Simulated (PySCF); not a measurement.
# Solver options tried on BCl3, part 2 of 3

PySCF 2.14.0; each run moves one setting of the base script, with the edits that it forces. The steps go on from the part before.

### Step 4. DIIS space 4

Edit 2 changes DIIS space: default → 4.

input.py reads:

```python
from pyscf import gto, dft
from scipy.optimize import minimize

mol = gto.M(
    atom='B 0 0 0; Cl 1.7374 0 0; Cl -0.8687 1.5047 0; Cl -0.8687 -1.5047 0',
    basis='3-21g',
    charge=0,
    spin=0,
    verbose=4,
)
mf = dft.RKS(mol, xc='b3lyp5')
mf.diis_space = 4
mf.kernel()
g = mf.nuc_grad_method()
g.grid_response = True
scan = g.as_scanner()
def energy_and_gradient(x):
    e, de = scan(mol.set_geom_(x.reshape(-1, 3), unit='bohr', inplace=False))
    print('step: E =', e, ' geometry (angstrom) =', (x*0.529177210903).round(5).tolist())
    return e, de.ravel()
res = minimize(energy_and_gradient, mol.atom_coords().ravel(), jac=True, method='BFGS', options={'gtol': 3e-4, 'maxiter': 30})
print(res.message)
mol_eq = mol.set_geom_(res.x.reshape(-1, 3), unit='bohr', inplace=False)
print('optimised geometry (angstrom)')
print(mol_eq.tostring('raw'))
print('orbital energies (hartree):', mf.mo_energy[..., max(0, mol.nelec[1]-3):mol.nelec[0]+3].round(4))
```

The run is started by

```sh
OMP_NUM_THREADS=1 python input.py
```

The log of the run:

```text
[... 26 set-up lines left out, the same as in an earlier log ...]
level_shift factor = 0
[... 2 set-up lines left out, the same as in an earlier log ...]
diis_space = 4
[... 27 set-up lines left out, the same as in an earlier log ...]
init E= -1398.22817832761
  HOMO = -0.34715229950846  LUMO = -0.0599336839751212  gap/eV = 7.81562
cycle= 1 E= -1398.52941605247  delta_E= -0.301  |g|= 0.404  |ddm|= 2.38
  HOMO = -0.315857787618016  LUMO = -0.133594031774421  gap/eV = 4.95965
cycle= 2 E= -1398.46266375016  delta_E= 0.0668  |g|= 0.653  |ddm|= 1.63
  HOMO = -0.327333227792104  LUMO = -0.0738471979601604  gap/eV = 6.89771
cycle= 3 E= -1398.5872020294  delta_E= -0.125  |g|= 0.0175  |ddm|= 0.908
  HOMO = -0.330178950458771  LUMO = -0.0747939380698027  gap/eV = 6.94938
cycle= 4 E= -1398.58728136528  delta_E= -7.93e-05  |g|= 0.0047  |ddm|= 0.0338
  HOMO = -0.329304114784821  LUMO = -0.0734275928019231  gap/eV = 6.96275
cycle= 5 E= -1398.58728844845  delta_E= -7.08e-06  |g|= 0.000225  |ddm|= 0.00901
  HOMO = -0.329354713616401  LUMO = -0.073492423842042  gap/eV = 6.96237
cycle= 6 E= -1398.5872884699  delta_E= -2.15e-08  |g|= 3.3e-05  |ddm|= 0.000736
  HOMO = -0.329354014088918  LUMO = -0.0734888565636168  gap/eV = 6.96245
cycle= 7 E= -1398.58728847029  delta_E= -3.97e-10  |g|= 3.67e-06  |ddm|= 9.32e-05
  HOMO = -0.329354162058662  LUMO = -0.0734885261770142  gap/eV = 6.96246
Extra cycle  E= -1398.58728847029  delta_E= 2.27e-12  |g|= 4.43e-06  |ddm|= 1.26e-05
converged SCF energy = -1398.58728847029
Create scanner for <class 'pyscf.grad.rks.Gradients'>
Create scanner for <class 'pyscf.dft.rks.RKS'>

WARN: Mole.unit (angstrom) is changed to bohr

New geometry
   1 B      0.000000000000   0.000000000000   0.000000000000 AA    0.000000000000   0.000000000000   0.000000000000 Bohr
   2 Cl     1.737400000000   0.000000000000   0.000000000000 AA    3.283210168819   0.000000000000   0.000000000000 Bohr
   3 Cl    -0.868700000000   1.504700000000   0.000000000000 AA   -1.641605084410   2.843470899633   0.000000000000 Bohr
   4 Cl    -0.868700000000  -1.504700000000   0.000000000000 AA   -1.641605084410  -2.843470899633   0.000000000000 Bohr

******** <class 'pyscf.scf.hf.RKS_Scanner'> ********
method = RKS_Scanner
initial guess = minao
damping factor = 0
level_shift factor = 0
DIIS = <class 'pyscf.scf.diis.CDIIS'>
diis_start_cycle = 1
diis_space = 4
diis_damp = 0
SCF conv_tol = 1e-09
SCF conv_tol_grad = None
SCF max_cycles = 50
direct_scf = True
direct_scf_tol = 1e-13
XC library pyscf.dft.libxc version 7.0.0
    S. Lehtola, C. Steigemann, M. J.T. Oliveira, and M. A.L. Marques.,  SoftwareX 7, 1–5 (2018)
XC functionals = b3lyp5
    P. A. M. Dirac.,  Math. Proc. Cambridge Philos. Soc. 26, 376 (1930)
    F. Bloch.,  Z. Phys. 57, 545 (1929)
    A. D. Becke.,  Phys. Rev. A 38, 3098 (1988)
    C. Lee, W. Yang, and R. G. Parr.,  Phys. Rev. B 37, 785 (1988)
    B. Miehlich, A. Savin, H. Stoll, and H. Preuss.,  Chem. Phys. Lett. 157, 200 (1989)
    S. H. Vosko, L. Wilk, and M. Nusair.,  Can. J. Phys. 58, 1200 (1980)
radial grids:
    Treutler-Ahlrichs [JCP 102, 346 (1995); DOI:10.1063/1.469408] (M4) radial grids

becke partition: Becke, JCP 88, 2547 (1988); DOI:10.1063/1.454033
pruning grids: <function nwchem_prune>
grids dens level: 3
symmetrized grids: False
atomic radii adjust function: <function treutler_atomic_radii_adjust>
small_rho_cutoff = 0
Set gradient conv threshold to 3.16228e-05
tot grids = 70688
init E= -1398.58728847029
  HOMO = -0.329354034289473  LUMO = -0.0734890796066037  gap/eV = 6.96244
cycle= 1 E= -1398.58728847029  delta_E= 1.36e-12  |g|= 5.58e-06  |ddm|= 1.56e-05
  HOMO = -0.329354196063744  LUMO = -0.0734883225189383  gap/eV = 6.96247
Extra cycle  E= -1398.58728847028  delta_E= 7.73e-12  |g|= 7.07e-06  |ddm|= 1.98e-05
converged SCF energy = -1398.58728847028

******** <class 'pyscf.grad.rhf.Gradients_Scanner'> for <class 'pyscf.scf.hf.RKS_Scanner'> ********
unit = Eh/Bohr
grid_response = True
--------------- RKS_Scanner gradients ---------------
         x                y                z
0 B     0.0000429908     0.0000000000     0.0000000000
1 Cl    -0.0204771542    -0.0000000000     0.0000000000
2 Cl     0.0102170817    -0.0177142698     0.0000000000
3 Cl     0.0102170817     0.0177142698    -0.0000000000
----------------------------------------------
step: E = -1398.587288470283  geometry (angstrom) = [0.0, 0.0, 0.0, 1.7374, 0.0, 0.0, -0.8687, 1.5047, 0.0, -0.8687, -1.5047, 0.0]

WARN: Mole.unit (angstrom) is changed to bohr

New geometry
   1 B     -0.000022749747  -0.000000000000  -0.000000000000 AA   -0.000042990792  -0.000000000000  -0.000000000000 Bohr
   2 Cl     1.748236043349   0.000000000000  -0.000000000000 AA    3.303687323023   0.000000000000  -0.000000000000 Bohr
   3 Cl    -0.874106646801   1.514073987887  -0.000000000000 AA   -1.651822166116   2.861185169435  -0.000000000000 Bohr
   4 Cl    -0.874106646801  -1.514073987887   0.000000000000 AA   -1.651822166116  -2.861185169435   0.000000000000 Bohr

******** <class 'pyscf.scf.hf.RKS_Scanner'> ********
method = RKS_Scanner
initial guess = minao
damping factor = 0
level_shift factor = 0
DIIS = <class 'pyscf.scf.diis.CDIIS'>
diis_start_cycle = 1
diis_space = 4
diis_damp = 0
SCF conv_tol = 1e-09
SCF conv_tol_grad = None
SCF max_cycles = 50
direct_scf = True
direct_scf_tol = 1e-13
XC library pyscf.dft.libxc version 7.0.0
    S. Lehtola, C. Steigemann, M. J.T. Oliveira, and M. A.L. Marques.,  SoftwareX 7, 1–5 (2018)
XC functionals = b3lyp5
    P. A. M. Dirac.,  Math. Proc. Cambridge Philos. Soc. 26, 376 (1930)
    F. Bloch.,  Z. Phys. 57, 545 (1929)
    A. D. Becke.,  Phys. Rev. A 38, 3098 (1988)
    C. Lee, W. Yang, and R. G. Parr.,  Phys. Rev. B 37, 785 (1988)
    B. Miehlich, A. Savin, H. Stoll, and H. Preuss.,  Chem. Phys. Lett. 157, 200 (1989)
    S. H. Vosko, L. Wilk, and M. Nusair.,  Can. J. Phys. 58, 1200 (1980)
radial grids:
    Treutler-Ahlrichs [JCP 102, 346 (1995); DOI:10.1063/1.469408] (M4) radial grids

becke partition: Becke, JCP 88, 2547 (1988); DOI:10.1063/1.454033
pruning grids: <function nwchem_prune>
grids dens level: 3
symmetrized grids: False
atomic radii adjust function: <function treutler_atomic_radii_adjust>
small_rho_cutoff = 0
Set gradient conv threshold to 3.16228e-05
tot grids = 70688
init E= -1398.57063955608
  HOMO = -0.331242054145333  LUMO = -0.0770073071917798  gap/eV = 6.91808
cycle= 1 E= -1398.58834980791  delta_E= -0.0177  |g|= 0.0019  |ddm|= 0.0401
  HOMO = -0.329996919842315  LUMO = -0.0757572395041863  gap/eV = 6.91821
cycle= 2 E= -1398.5883509043  delta_E= -1.1e-06  |g|= 0.00125  |ddm|= 0.0128
  HOMO = -0.330054232359056  LUMO = -0.0760560269148173  gap/eV = 6.91164
cycle= 3 E= -1398.58835130913  delta_E= -4.05e-07  |g|= 0.000662  |ddm|= 0.00329
  HOMO = -0.330083148101718  LUMO = -0.0759868372882929  gap/eV = 6.91431
cycle= 4 E= -1398.58835144547  delta_E= -1.36e-07  |g|= 6.63e-05  |ddm|= 0.000871
  HOMO = -0.330069805710062  LUMO = -0.075975146221693  gap/eV = 6.91427
cycle= 5 E= -1398.58835144658  delta_E= -1.11e-09  |g|= 5.16e-06  |ddm|= 9.45e-05
  HOMO = -0.330070395557005  LUMO = -0.0759759621302095  gap/eV = 6.91426
cycle= 6 E= -1398.58835144658  delta_E= -7.73e-12  |g|= 1.3e-06  |ddm|= 9.3e-06
  HOMO = -0.330070341264439  LUMO = -0.075976110489439  gap/eV = 6.91426
Extra cycle  E= -1398.58835144658  delta_E= -4.55e-13  |g|= 1.59e-06  |ddm|= 4.61e-06
converged SCF energy = -1398.58835144658

******** <class 'pyscf.grad.rhf.Gradients_Scanner'> for <class 'pyscf.scf.hf.RKS_Scanner'> ********
unit = Eh/Bohr
grid_response = True
--------------- RKS_Scanner gradients ---------------
         x                y                z
0 B     0.0000239370    -0.0000000000     0.0000000000
1 Cl    -0.0142432932     0.0000000000    -0.0000000000
2 Cl     0.0071096781    -0.0123330790     0.0000000000
3 Cl     0.0071096781     0.0123330790    -0.0000000000
----------------------------------------------
step: E = -1398.5883514465847  geometry (angstrom) = [-2e-05, -0.0, -0.0, 1.74824, 0.0, -0.0, -0.87411, 1.51407, -0.0, -0.87411, -1.51407, 0.0]

WARN: Mole.unit (angstrom) is changed to bohr

New geometry
   1 B     -0.000064409687   0.000000000000  -0.000000000000 AA   -0.000121716667   0.000000000000  -0.000000000000 Bohr
   2 Cl     1.773025046667   0.000000000000   0.000000000000 AA    3.350531750195   0.000000000000   0.000000000000 Bohr
   3 Cl    -0.886480318490   1.535538457690  -0.000000000000 AA   -1.675205016764   2.901747138771  -0.000000000000 Bohr
   4 Cl    -0.886480318490  -1.535538457690   0.000000000000 AA   -1.675205016764  -2.901747138772   0.000000000000 Bohr

******** <class 'pyscf.scf.hf.RKS_Scanner'> ********
method = RKS_Scanner
initial guess = minao
damping factor = 0
level_shift factor = 0
DIIS = <class 'pyscf.scf.diis.CDIIS'>
diis_start_cycle = 1
diis_space = 4
diis_damp = 0
SCF conv_tol = 1e-09
SCF conv_tol_grad = None
SCF max_cycles = 50
direct_scf = True
direct_scf_tol = 1e-13
XC library pyscf.dft.libxc version 7.0.0
    S. Lehtola, C. Steigemann, M. J.T. Oliveira, and M. A.L. Marques.,  SoftwareX 7, 1–5 (2018)
XC functionals = b3lyp5
    P. A. M. Dirac.,  Math. Proc. Cambridge Philos. Soc. 26, 376 (1930)
    F. Bloch.,  Z. Phys. 57, 545 (1929)
    A. D. Becke.,  Phys. Rev. A 38, 3098 (1988)
    C. Lee, W. Yang, and R. G. Parr.,  Phys. Rev. B 37, 785 (1988)
    B. Miehlich, A. Savin, H. Stoll, and H. Preuss.,  Chem. Phys. Lett. 157, 200 (1989)
    S. H. Vosko, L. Wilk, and M. Nusair.,  Can. J. Phys. 58, 1200 (1980)
radial grids:
    Treutler-Ahlrichs [JCP 102, 346 (1995); DOI:10.1063/1.469408] (M4) radial grids

becke partition: Becke, JCP 88, 2547 (1988); DOI:10.1063/1.454033
pruning grids: <function nwchem_prune>
grids dens level: 3
symmetrized grids: False
atomic radii adjust function: <function treutler_atomic_radii_adjust>
small_rho_cutoff = 0
Set gradient conv threshold to 3.16228e-05
tot grids = 70688
init E= -1398.5496280562
  HOMO = -0.334587595993881  LUMO = -0.0843119420273174  gap/eV = 6.81035
cycle= 1 E= -1398.58941080493  delta_E= -0.0398  |g|= 0.00471  |ddm|= 0.0884
  HOMO = -0.33139084720611  LUMO = -0.0808689245534215  gap/eV = 6.81705
cycle= 2 E= -1398.58941589671  delta_E= -5.09e-06  |g|= 0.00382  |ddm|= 0.0304
  HOMO = -0.331537552759567  LUMO = -0.081697507132478  gap/eV = 6.79849
cycle= 3 E= -1398.58942034831  delta_E= -4.45e-06  |g|= 0.00148  |ddm|= 0.00853
  HOMO = -0.331644520989259  LUMO = -0.0815850280995994  gap/eV = 6.80447
cycle= 4 E= -1398.58942101002  delta_E= -6.62e-07  |g|= 0.000195  |ddm|= 0.00184
  HOMO = -0.33160660657398  LUMO = -0.0815513985437465  gap/eV = 6.80435
cycle= 5 E= -1398.58942101958  delta_E= -9.55e-09  |g|= 1.13e-05  |ddm|= 0.000274
  HOMO = -0.331607555214549  LUMO = -0.0815528332218692  gap/eV = 6.80434
cycle= 6 E= -1398.58942101964  delta_E= -5.82e-11  |g|= 3.39e-06  |ddm|= 2.15e-05
  HOMO = -0.331607427877521  LUMO = -0.0815532116859545  gap/eV = 6.80432
Extra cycle  E= -1398.58942101964  delta_E= 1.59e-12  |g|= 4.25e-06  |ddm|= 1.2e-05
converged SCF energy = -1398.58942101964

******** <class 'pyscf.grad.rhf.Gradients_Scanner'> for <class 'pyscf.scf.hf.RKS_Scanner'> ********
unit = Eh/Bohr
grid_response = True
--------------- RKS_Scanner gradients ---------------
         x                y                z
0 B    -0.0000012745    -0.0000000000     0.0000000000
1 Cl    -0.0012628843     0.0000000000    -0.0000000000
2 Cl     0.0006320794    -0.0011141064    -0.0000000000
3 Cl     0.0006320794     0.0011141064    -0.0000000000
----------------------------------------------
step: E = -1398.5894210196357  geometry (angstrom) = [-6e-05, 0.0, -0.0, 1.77303, 0.0, 0.0, -0.88648, 1.53554, -0.0, -0.88648, -1.53554, 0.0]

WARN: Mole.unit (angstrom) is changed to bohr

New geometry
   1 B     -0.000066520285   0.000000000000  -0.000000000000 AA   -0.000125705120   0.000000000000  -0.000000000000 Bohr
   2 Cl     1.775455705232  -0.000000000000   0.000000000000 AA    3.355125029185  -0.000000000000   0.000000000000 Bohr
   3 Cl    -0.887694592474   1.537655100995  -0.000000000000 AA   -1.677499662033   2.905747014922  -0.000000000000 Bohr
   4 Cl    -0.887694592474  -1.537655100995   0.000000000000 AA   -1.677499662033  -2.905747014922   0.000000000000 Bohr

******** <class 'pyscf.scf.hf.RKS_Scanner'> ********
method = RKS_Scanner
initial guess = minao
damping factor = 0
level_shift factor = 0
DIIS = <class 'pyscf.scf.diis.CDIIS'>
diis_start_cycle = 1
diis_space = 4
diis_damp = 0
SCF conv_tol = 1e-09
SCF conv_tol_grad = None
SCF max_cycles = 50
direct_scf = True
direct_scf_tol = 1e-13
XC library pyscf.dft.libxc version 7.0.0
    S. Lehtola, C. Steigemann, M. J.T. Oliveira, and M. A.L. Marques.,  SoftwareX 7, 1–5 (2018)
XC functionals = b3lyp5
    P. A. M. Dirac.,  Math. Proc. Cambridge Philos. Soc. 26, 376 (1930)
    F. Bloch.,  Z. Phys. 57, 545 (1929)
    A. D. Becke.,  Phys. Rev. A 38, 3098 (1988)
    C. Lee, W. Yang, and R. G. Parr.,  Phys. Rev. B 37, 785 (1988)
    B. Miehlich, A. Savin, H. Stoll, and H. Preuss.,  Chem. Phys. Lett. 157, 200 (1989)
    S. H. Vosko, L. Wilk, and M. Nusair.,  Can. J. Phys. 58, 1200 (1980)
radial grids:
    Treutler-Ahlrichs [JCP 102, 346 (1995); DOI:10.1063/1.469408] (M4) radial grids

becke partition: Becke, JCP 88, 2547 (1988); DOI:10.1063/1.454033
pruning grids: <function nwchem_prune>
grids dens level: 3
symmetrized grids: False
atomic radii adjust function: <function treutler_atomic_radii_adjust>
small_rho_cutoff = 0
Set gradient conv threshold to 3.16228e-05
tot grids = 70688
init E= -1398.58556632626
  HOMO = -0.332070408916049  LUMO = -0.0823980357873251  gap/eV = 6.79393
cycle= 1 E= -1398.58943032189  delta_E= -0.00386  |g|= 0.000496  |ddm|= 0.0084
  HOMO = -0.331726438860924  LUMO = -0.0820110489252536  gap/eV = 6.79510
cycle= 2 E= -1398.58943036316  delta_E= -4.13e-08  |g|= 0.000453  |ddm|= 0.00316
  HOMO = -0.331741907800917  LUMO = -0.0821026895502861  gap/eV = 6.79303
cycle= 3 E= -1398.58943042965  delta_E= -6.65e-08  |g|= 0.000136  |ddm|= 0.000928
  HOMO = -0.331755172639522  LUMO = -0.0820959519881079  gap/eV = 6.79357
cycle= 4 E= -1398.58943043504  delta_E= -5.4e-09  |g|= 2.14e-05  |ddm|= 0.000167
  HOMO = -0.331751098696324  LUMO = -0.0820923615040154  gap/eV = 6.79356
cycle= 5 E= -1398.58943043516  delta_E= -1.16e-10  |g|= 1.08e-06  |ddm|= 3.01e-05
  HOMO = -0.331751217209323  LUMO = -0.082092690908335  gap/eV = 6.79355
Extra cycle  E= -1398.58943043516  delta_E= -6.82e-13  |g|= 1.02e-06  |ddm|= 2.9e-06
converged SCF energy = -1398.58943043516

******** <class 'pyscf.grad.rhf.Gradients_Scanner'> for <class 'pyscf.scf.hf.RKS_Scanner'> ********
unit = Eh/Bohr
grid_response = True
--------------- RKS_Scanner gradients ---------------
         x                y                z
0 B     0.0000013100     0.0000000000    -0.0000000000
1 Cl    -0.0000811409    -0.0000000000    -0.0000000000
2 Cl     0.0000399154    -0.0000871810     0.0000000000
3 Cl     0.0000399154     0.0000871810     0.0000000000
----------------------------------------------
step: E = -1398.5894304351607  geometry (angstrom) = [-7e-05, 0.0, -0.0, 1.77546, -0.0, 0.0, -0.88769, 1.53766, -0.0, -0.88769, -1.53766, 0.0]
Optimization terminated successfully.

WARN: Mole.unit (angstrom) is changed to bohr

New geometry
   1 B     -0.000066520285   0.000000000000  -0.000000000000 AA   -0.000125705120   0.000000000000  -0.000000000000 Bohr
   2 Cl     1.775455705232  -0.000000000000   0.000000000000 AA    3.355125029185  -0.000000000000   0.000000000000 Bohr
   3 Cl    -0.887694592474   1.537655100995  -0.000000000000 AA   -1.677499662033   2.905747014922  -0.000000000000 Bohr
   4 Cl    -0.887694592474  -1.537655100995   0.000000000000 AA   -1.677499662033  -2.905747014922   0.000000000000 Bohr
optimised geometry (angstrom)
B          -0.00006652        0.00000000       -0.00000000
Cl          1.77545571       -0.00000000        0.00000000
Cl         -0.88769459        1.53765510       -0.00000000
Cl         -0.88769459       -1.53765510        0.00000000
orbital energies (hartree): [-0.3561 -0.3561 -0.3294 -0.0735  0.0368  0.1268]
```

It took 19 s on 1 thread of Arm Neoverse N1, shared host.

Result: at the starting geometry E(SCF) = -1398.587288 Eh (no change), 7 cycles; the optimisation lowers the energy by 0.058 eV.

The steps of the relaxation:

| step | energy from step 1 (hartree) |
| --- | --- |
| 1 | 0.000000 |
| 2 | -0.001063 |
| 3 | -0.002133 |
| 4 | -0.002142 |

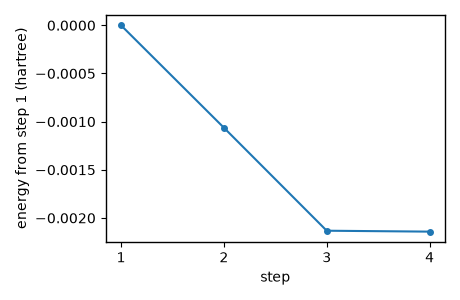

Energy along the relaxation.

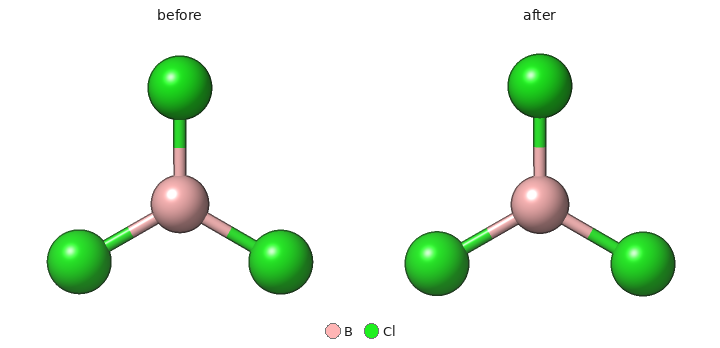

The geometry before (left) and after (right).

Close pairs (by a distance rule), those that changed most:

| bond | before (Å) | after (Å) | change (Å) |
| --- | --- | --- | --- |
| B1–Cl2 | 1.737 | 1.776 | +0.038 |
| B1–Cl3 | 1.737 | 1.775 | +0.038 |
| B1–Cl4 | 1.737 | 1.775 | +0.038 |

[end of part 2 of 3]
